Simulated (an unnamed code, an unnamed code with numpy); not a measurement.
# Carriers in TiO2, part 3 of 3

How do electrons and holes move in TiO2? Find the band edges, their curvature and the transport coefficients against doping.

unnamed code; DFT PBEsol, scalar-relativistic, plane waves, PAW; PAW set soft_1.

So far, gap on the ground-state mesh (eV): step 2 (a first look on a coarse mesh) 1.58; step 3 (relaxation) 1.60; step 4 (tight relaxation) 1.64; step 6 (curvature at the band edges) 1.64.

### 7. Transport from the interpolated bands

The bands are interpolated by star functions and summed on a fine mesh. With rigid bands and one relaxation time τ, the Seebeck coefficient is free of τ and the conductivities scale with it.

This step: DFT PBEsol, scalar-relativistic, plane waves, PAW; PAW set soft_1 (unnamed code with numpy post-processing).

This step gave:

| Quantity | Value |
| --- | --- |
| hole density-of-states mass at 300 K | 1.54 m_e, all valleys |
| electron density-of-states mass at 300 K | 0.775 m_e, all valleys; rough where light |
| gap used | 1.639 eV |

Rigid bands, constant relaxation time; rows that the mesh does not resolve are left out; y agrees with x. Transport, by row, the first 40 of 48 rows:

| T (K) | doping (cm^-3, + holes) | mu - E_VBM (eV) | S x (uV/K) | S z (uV/K) | sigma/tau x (1/(Ω m s)) | sigma/tau z (1/(Ω m s)) | kappa_e/tau x (W/(m K s)) | kappa_e/tau z (W/(m K s)) | S² sigma/tau x (W/(m K² s)) | S² sigma/tau z (W/(m K² s)) | R_H, B along z (cm³/C) | Lorenz number (1e-8 V²/K²) | conductivity mass (m_e) | minority/majority carriers | mean S with tau ~ 1/DOS (uV/K) |
| --- | --- | --- | --- | --- | --- | --- | --- | --- | --- | --- | --- | --- | --- | --- | --- |
| 300 | -1.00e21 | 2.063 | -25.6 | -26.6 | 2.19e19 | 5.24e19 | 1.58e14 | 3.68e14 | 1.44e10 | 3.71e10 | -0.00624 | 2.37 | 0.879 | 1.10e-36 | -12.8 |
| 300 | -3.00e20 | 1.841 | -50.6 | -52.6 | 7.48e18 | 1.73e19 | 5.22e13 | 1.22e14 | 1.91e10 | 4.78e10 | -0.0208 | 2.34 | 0.787 | 1.90e-32 | -28.9 |
| 300 | -1.00e20 | 1.734 | -98.5 | -99.8 | 2.68e18 | 6.04e18 | 1.71e13 | 3.89e13 | 2.60e10 | 6.01e10 | -0.0625 | 2.14 | 0.742 | 3.60e-30 | -68.1 |
| 300 | -3.00e19 | 1.669 | -178.3 | -178.5 | 8.21e17 | 1.84e18 | 4.79e12 | 1.09e13 | 2.61e10 | 5.88e10 | -0.208 | 1.96 | 0.727 | 1.50e-28 | -140.3 |
| 300 | -1.00e19 | 1.631 | -264.9 | -264.7 | 2.75e17 | 6.19e17 | 1.54e12 | 3.51e12 | 1.93e10 | 4.34e10 | -0.623 | 1.88 | 0.723 | 1.90e-27 | -223 |
| 300 | -3.00e18 | 1.596 | -365.8 | -365.3 | 8.27e16 | 1.86e17 | 4.55e11 | 1.04e12 | 1.11e10 | 2.49e10 | -2.07 | 1.84 | 0.721 | 2.50e-26 | -322.1 |
| 300 | -1.00e18 | 1.567 | -459.6 | -459.1 | 2.76e16 | 6.22e16 | 1.51e11 | 3.44e11 | 5.83e9 | 1.31e10 | -6.22 | 1.83 | 0.721 | 2.30e-25 | -415.4 |
| 300 | -1.00e17 | 1.506 | -657.6 | -657.1 | 2.76e15 | 6.22e15 | 1.51e10 | 3.43e10 | 1.19e9 | 2.69e9 | -62.2 | 1.83 | 0.72 | 2.40e-23 | -613.2 |
| 300 | 1.00e17 | 0.1597 | 748.1 | 747.2 | 2.91e15 | 6.86e14 | 1.65e10 | 3.94e9 | 1.63e9 | 3.83e8 | 62.5 | 1.89 | 1.3 | 2.40e-23 | 698.5 |
| 300 | 1.00e18 | 0.1 | 549.9 | 548.9 | 2.91e16 | 6.86e15 | 1.65e11 | 3.94e10 | 8.80e9 | 2.07e9 | 6.25 | 1.89 | 1.3 | 2.40e-25 | 500.3 |
| 300 | 3.00e18 | 0.0712 | 455.5 | 454.6 | 8.73e16 | 2.06e16 | 4.95e11 | 1.19e11 | 1.81e10 | 4.25e9 | 2.08 | 1.89 | 1.3 | 2.60e-26 | 406.2 |
| 300 | 1.00e19 | 0.0388 | 353 | 352 | 2.91e17 | 6.86e16 | 1.66e12 | 3.98e11 | 3.62e10 | 8.49e9 | 0.625 | 1.91 | 1.3 | 2.20e-27 | 304.2 |
| 300 | 3.00e19 | 0.0067 | 261.6 | 260.6 | 8.71e17 | 2.05e17 | 5.05e12 | 1.22e12 | 5.96e10 | 1.39e10 | 0.208 | 1.94 | 1.3 | 2.10e-28 | 214.4 |
| 300 | 1.00e20 | -0.0369 | 168.7 | 167.8 | 2.88e18 | 6.76e17 | 1.76e13 | 4.30e12 | 8.20e10 | 1.90e10 | 0.0624 | 2.05 | 1.31 | 1.20e-29 | 125 |
| 300 | 3.00e20 | -0.097 | 100.6 | 103.1 | 8.41e18 | 1.95e18 | 5.68e13 | 1.46e13 | 8.51e10 | 2.07e10 | 0.0209 | 2.28 | 1.35 | 3.90e-31 | 56.7 |
| 300 | 1.00e21 | -0.1946 | 65.7 | 95.1 | 2.37e19 | 6.08e18 | 1.71e14 | 5.34e13 | 1.02e11 | 5.50e10 | 0.00653 | 2.46 | 1.58 | 2.70e-33 | -18.3 |
| 600 | -1.00e21 | 2.056 | -48 | -49 | 2.15e19 | 5.13e19 | 2.87e14 | 7.00e14 | 4.96e10 | 1.23e11 | -0.00623 | 2.25 | 0.896 | 8.30e-19 | -22.5 |
| 600 | -3.00e20 | 1.829 | -97.4 | -100.2 | 7.31e18 | 1.70e19 | 9.40e13 | 2.19e14 | 6.94e10 | 1.71e11 | -0.0208 | 2.15 | 0.801 | 2.30e-16 | -62 |
| 600 | -1.00e20 | 1.71 | -166.5 | -169.2 | 2.58e18 | 5.89e18 | 3.03e13 | 7.05e13 | 7.15e10 | 1.69e11 | -0.0626 | 1.98 | 0.765 | 6.70e-15 | -124.9 |
| 600 | -3.00e19 | 1.624 | -259.8 | -262.1 | 7.90e17 | 1.79e18 | 8.79e12 | 2.04e13 | 5.33e10 | 1.23e11 | -0.209 | 1.88 | 0.752 | 1.20e-13 | -214.7 |
| 600 | -1.00e19 | 1.56 | -351.4 | -353.4 | 2.65e17 | 6.00e17 | 2.89e12 | 6.73e12 | 3.27e10 | 7.50e10 | -0.626 | 1.85 | 0.748 | 1.20e-12 | -305 |
| 600 | -3.00e18 | 1.496 | -454 | -456 | 7.96e16 | 1.80e17 | 8.64e11 | 2.01e12 | 1.64e10 | 3.75e10 | -2.08 | 1.83 | 0.747 | 1.40e-11 | -407.1 |
| 600 | -1.00e18 | 1.438 | -548.4 | -550.3 | 2.66e16 | 6.02e16 | 2.88e11 | 6.69e11 | 7.98e9 | 1.82e10 | -6.25 | 1.83 | 0.746 | 1.30e-10 | -501.3 |
| 600 | -1.00e17 | 1.319 | -746.6 | -748.6 | 2.66e15 | 6.02e15 | 2.87e10 | 6.68e10 | 1.48e9 | 3.37e9 | -62.5 | 1.83 | 0.746 | 1.30e-8 | -699.5 |
| 600 | 1.00e17 | 0.3803 | 853.5 | 879.3 | 2.58e15 | 6.48e14 | 2.94e10 | 1.10e10 | 1.88e9 | 5.01e8 | 65.7 | 2 | 1.45 | 1.30e-8 | 782.3 |
| 600 | 1.00e18 | 0.2611 | 655.2 | 681 | 2.58e16 | 6.48e15 | 2.94e11 | 1.10e11 | 1.11e10 | 3.01e9 | 6.57 | 2 | 1.45 | 1.30e-10 | 584 |
| 600 | 3.00e18 | 0.2041 | 560.7 | 586.6 | 7.75e16 | 1.94e16 | 8.81e11 | 3.29e11 | 2.44e10 | 6.69e9 | 2.19 | 2 | 1.45 | 1.40e-11 | 489.4 |
| 600 | 1.00e19 | 0.1411 | 457.5 | 483.6 | 2.58e17 | 6.48e16 | 2.94e12 | 1.10e12 | 5.39e10 | 1.51e10 | 0.658 | 2 | 1.46 | 1.30e-12 | 386.1 |
| 600 | 3.00e19 | 0.0823 | 364.3 | 391.3 | 7.70e17 | 1.94e17 | 8.79e12 | 3.31e12 | 1.02e11 | 2.97e10 | 0.22 | 2.01 | 1.46 | 1.40e-13 | 292.6 |
| 600 | 1.00e20 | 0.0134 | 265.9 | 295.7 | 2.52e18 | 6.41e17 | 2.91e13 | 1.11e13 | 1.78e11 | 5.60e10 | 0.0664 | 2.03 | 1.49 | 1.10e-14 | 192.7 |
| 600 | 3.00e20 | -0.06 | 185.2 | 222.4 | 7.16e18 | 1.89e18 | 8.40e13 | 3.34e13 | 2.46e11 | 9.34e10 | 0.0226 | 2.07 | 1.56 | 8.80e-16 | 106.8 |
| 600 | 1.00e21 | -0.1601 | 116.8 | 168.8 | 1.99e19 | 6.11e18 | 2.26e14 | 9.93e13 | 2.71e11 | 1.74e11 | 0.00721 | 2 | 1.84 | 3.80e-17 | 24.8 |
| 900 | -1.00e21 | 2.045 | -66.3 | -70.5 | 2.08e19 | 4.99e19 | 3.70e14 | 9.35e14 | 9.12e10 | 2.48e11 | -0.00622 | 2.04 | 0.925 | 1.30e-12 | -32.4 |
| 900 | -3.00e20 | 1.808 | -134.8 | -138.1 | 7.08e18 | 1.66e19 | 1.24e14 | 2.97e14 | 1.29e11 | 3.16e11 | -0.0209 | 1.97 | 0.824 | 9.40e-11 | -91.9 |
| 900 | -1.00e20 | 1.672 | -213.7 | -217.1 | 2.48e18 | 5.72e18 | 4.12e13 | 9.76e13 | 1.13e11 | 2.69e11 | -0.0628 | 1.87 | 0.793 | 1.60e-9 | -166.6 |
| 900 | -3.00e19 | 1.56 | -311.2 | -314.6 | 7.55e17 | 1.74e18 | 1.22e13 | 2.89e13 | 7.32e10 | 1.72e11 | -0.209 | 1.82 | 0.781 | 2.30e-8 | -262.2 |
| 900 | -1.00e19 | 1.469 | -404.1 | -407.3 | 2.53e17 | 5.81e17 | 4.05e12 | 9.58e12 | 4.13e10 | 9.64e10 | -0.628 | 1.81 | 0.778 | 2.20e-7 | -354.4 |
| 900 | -3.00e18 | 1.374 | -507.2 | -510.4 | 7.61e16 | 1.74e17 | 1.21e12 | 2.87e12 | 1.96e10 | 4.55e10 | -2.09 | 1.8 | 0.776 | 2.50e-6 | -457.3 |
| 900 | -1.00e18 | 1.288 | -601.6 | -604.9 | 2.54e16 | 5.82e16 | 4.07e11 | 9.57e11 | 9.18e9 | 2.13e10 | -6.28 | 1.81 | 0.776 | 2.30e-5 | -551.7 |
| 900 | -1.00e17 | 1.109 | -795.8 | -802.5 | 2.55e15 | 5.84e15 | 6.15e10 | 1.03e11 | 1.61e9 | 3.76e9 | -62.3 | 2.29 | 0.775 | 0.0023 | -749.3 |

Mean of the diagonal. Table of Seebeck coefficient by p-type doping:

| p-type doping (cm^-3) | 300 K (μV/K) | 600 K (μV/K) | 900 K (μV/K) |
| --- | --- | --- | --- |
| 1.0e17 | 748 | 862 | 923 |
| 1.0e18 | 550 | 664 | 746 |
| 3.0e18 | 455 | 569 | 651 |
| 1.0e19 | 353 | 466 | 548 |
| 3.0e19 | 261 | 373 | 454 |
| 1.0e20 | 168 | 276 | 353 |
| 3.0e20 | 102 | 198 | 267 |
| 1.0e21 | 75.5 | 134 | 183 |

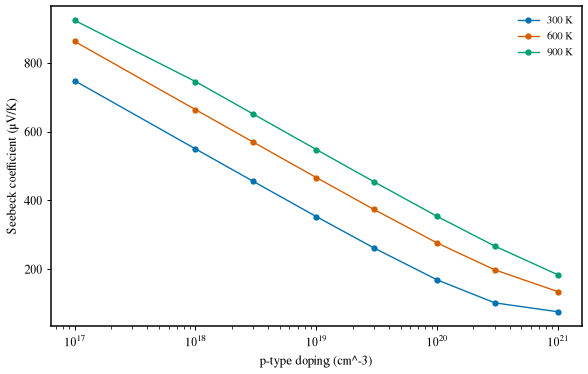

Seebeck coefficient, plotted against p-type doping.

The density of states has structure finer than the step of the table below, so its rows give means over 0.2 eV, whole bins alone (the curve runs from -1.5 to 3.12 eV). Peaks (eV: height): -1.42: 15.0, -1.26: 13.3, -1.16: 12.9, -1.12: 12.6, -0.98: 12.0, -0.66: 14.3, 2.86: 12.0.

Table of density of states by energy, zero at the valence-band maximum; means over each step:

| energy (eV) | density of states (states/eV/cell) |
| --- | --- |
| -1.4 | 10.7 |
| -1.2 | 10.9 |
| -1.0 | 9.99 |
| -0.8 | 7.42 |
| -0.6 | 11.3 |
| -0.4 | 5.70 |
| -0.2 | 2.04 |
| 0.0 | 0.197 |
| 0.2 | 0 |
| 0.4 | 0 |
| 0.6 | 0 |
| 0.8 | 0 |
| 1.0 | 0 |
| 1.2 | 0 |
| 1.4 | 0 |
| 1.6 | 0.0326 |
| 1.8 | 0.280 |
| 2.0 | 0.496 |
| 2.2 | 0.728 |
| 2.4 | 1.06 |
| 2.6 | 2.36 |
| 2.8 | 9.64 |
| 3.0 | 8.09 |

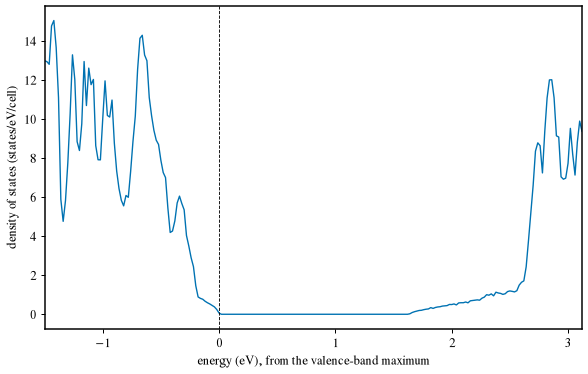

Density of states against energy.

Settings: bands on 8×8×8 points, 433 star functions (5 a point), sums on 60×60×33; no shift of the gap.

The thermal density-of-states mass of electrons, 0.78 mₑ, agrees with 0.72 mₑ from the curvature and the valley count.

### 8. Outcome

```
gap                                                      : 1.639 eV, indirect
valence-band maximum                                     : M
conduction-band minimum                                  : Γ
electron masses (mₑ)                                     : 0.392, 0.986, 0.986
hole masses (mₑ)                                         : 0.919, 0.919, 3.95
Seebeck coefficient at 300 K, n-type 1e19 cm⁻³ (x, y, z) : -265, -265, -265 µV/K
Seebeck coefficient at 300 K, p-type 1e19 cm⁻³ (x, y, z) : 353, 353, 352 µV/K
```

TiO2 has an indirect gap of 1.64 eV at this level, from M to Γ, with conductivity masses of 0.66 mₑ (from the curvature) for electrons and 1.2 mₑ for holes. The conduction valley is anisotropic: its heaviest mass is 2.5 times its lightest. At 1e20 cm⁻³ and 300 K the power factor over τ is larger for holes, by a factor of 1.6; equal relaxation times are assumed, which favours heavy bands. Between 1e17 and 1e18 cm⁻³ the Seebeck coefficient of holes falls by 198 µV/K, the (k/e) ln 10 = 198 µV/K a decade of a non-degenerate gas. The Lorenz number goes from 1.89 there (1.86 for one parabolic band at constant τ) to 2.46 at 1e21 cm⁻³, near the degenerate limit of 2.44, in 1e-8 V²/K². Semilocal functionals usually give gaps that are too small, and light masses that are too light along with them. The PAW files were made for PBE, whichever functional acts on the valence electrons.

Wall times in the study that this comes from, which may hold more runs than are used here (unnamed code, PBEsol, TiO2, 12 atoms, cutoff 600 eV), all on 4 threads of Arm Neoverse V1, shared host:

| run | k-mesh | dense mesh | runs | wall time |
| --- | --- | --- | --- | --- |
| SCF | 6×6×6 | – | 1 | 11 s |
| cell relaxation | 8×8×8 | – | 2 | 2.1 to 5.5 min each |
| SCF, dense-mesh levels and bands, from a saved state | 8×8×8 | 8×8×8 | 1 | 37 s |
| SCF and states at listed k-points, from a saved state | 8×8×8 | – | 1 | 47 s |

Each time is that of one step. Some steps read the files of earlier runs, which need not all be listed here.

[Launcher and loader lines and one remark on files are left out of these logs.]

[Logs are printed without paths, hosts, clocks, repeated set-up lines and the standing remarks that a program may print on its own settings, such as how far it seeks lower states.]

[Hosts, paths, dates, database ids (printed as entryN), source tags and the programs' standing remarks are cut or masked in the printed files.]
